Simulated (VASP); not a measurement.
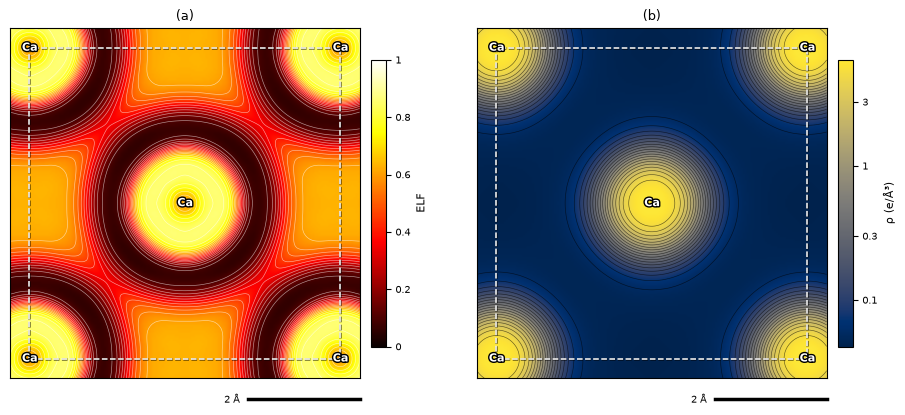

The picture shows: Ca. (a) ELF; (b) valence electron density on the (010) plane of the conventional cell.

Space group Fm-3m.

The calculation used VASP, VASP Kohn-Sham DFT of a periodic cell, BLYP, VASP PAW PBE potentials, gw.

The density is the valence pseudo-density of a PAW calculation; it isn't the true density close to the nuclei.

What do the fields say about this system?

Atoms in the plane: Ca. Ca–Ca (3.95 Å): ρ is about 0.05 e/Å³ halfway; the ELF is about 0.35 at the midpoint (no localised pair shows between them). Between the atoms the lowest density in this plane is 0.04 e/Å³. The features right at Ca lie inside the PAW spheres, where the map follows smoothed inner orbitals and isn't to be read closely.

Timing: the BLYP single point behind this (4 atoms in its input) needed 3.8 min (wall time) on one MPI rank of AMD EPYC 9R45 (Zen 5). The host was shared with other jobs, which can slow a run.
